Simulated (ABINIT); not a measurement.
# Band structure of CsSnBr₃

CsSnBr₃, cubic, space group Pm3̄m (No. 221), with a = 5.785 Å. These bands were computed with PBE in ABINIT (a plane-wave cutoff of 1034 eV). Dots are the computed points. Zero is the top of the valence band.

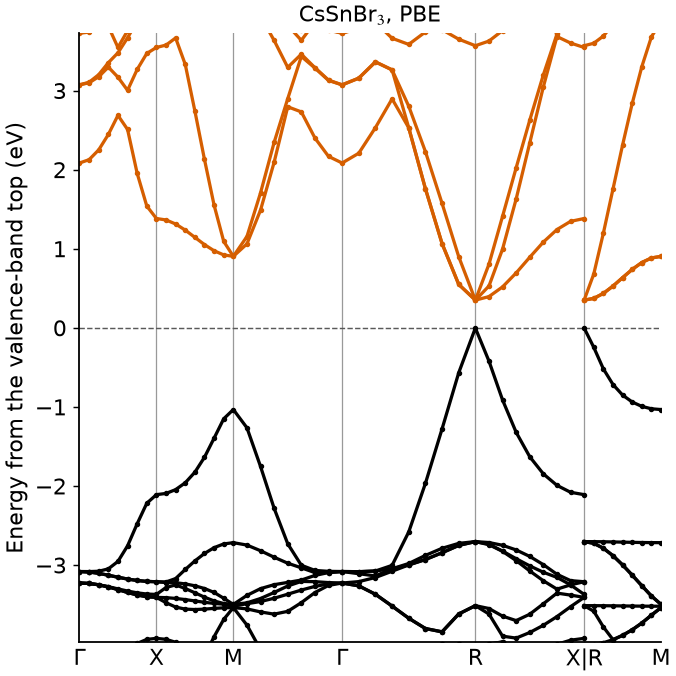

Both band edges lie at R on this path. The smallest gap on the path, 0.35 eV, is a vertical one to within 0.01 eV. The run leaves out spin–orbit coupling, which for Sn splits and shifts bands noticeably.

Wall times in the study that this comes from, which may hold more runs than are used here (ABINIT, PBE, CsSnBr3, 5 atoms, cutoff 38 Ha), all on 8 MPI ranks of Arm Neoverse N1, shared host:

| run | k-mesh | wall time |
| --- | --- | --- |
| SCF | 4×4×4 | 2.6 min |
| bands | – | 4.5 min |

Each time is that of one step. Some steps read the files of earlier runs, which need not all be listed here.
